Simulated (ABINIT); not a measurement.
# Which axis? Three views of BaSn₂

BaSn₂ (space group P3̄m1, No. 164); a = 4.764 Å and c = 5.592 Å. Cell and atoms were relaxed with PBE in ABINIT.

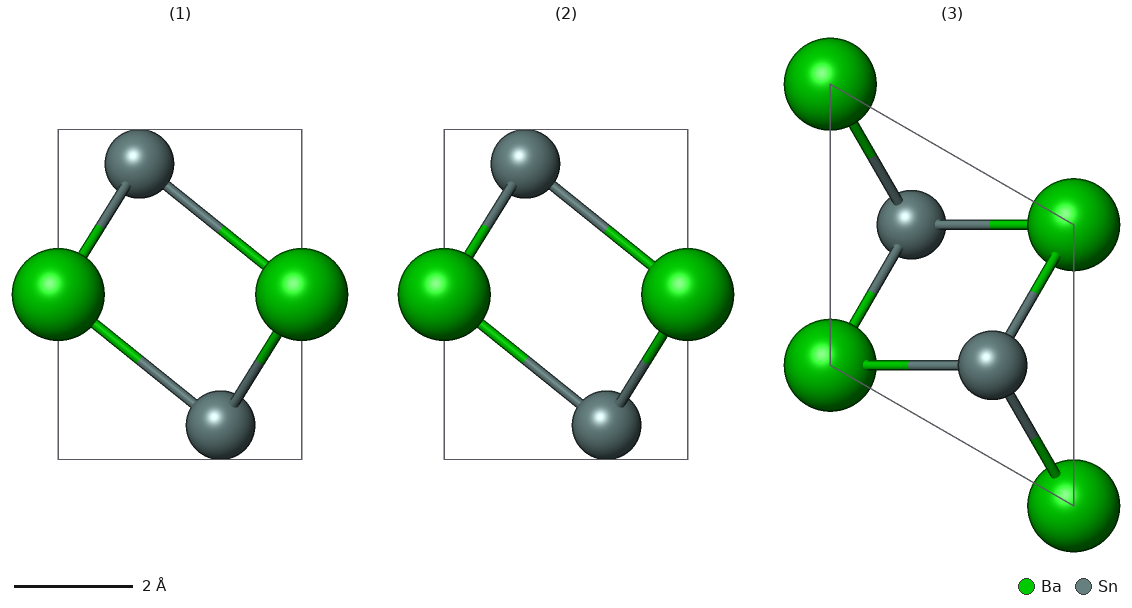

**Which panel looks down c?** Panel (3). Down c the outline of a hexagonal cell is a rhombus with angles of 60° and 120°, 4.76 Å on a side. The other two show rectangles of 4.13 by 5.59 Å, since a and b make an angle of 120° and so one of them is seen foreshortened.

Atoms that lie behind one another merge in such a view: the 6 balls drawn show at 4 places down a, 4 places down b and 6 places down c.

Measured cost: 8.4 min on 8 MPI ranks of Intel Xeon at 2.70GHz, shared host (ABINIT, relax cell and atoms, PBE, BaSn2, 3 atoms, k-mesh 9×9×6, cutoff 544.2 eV).
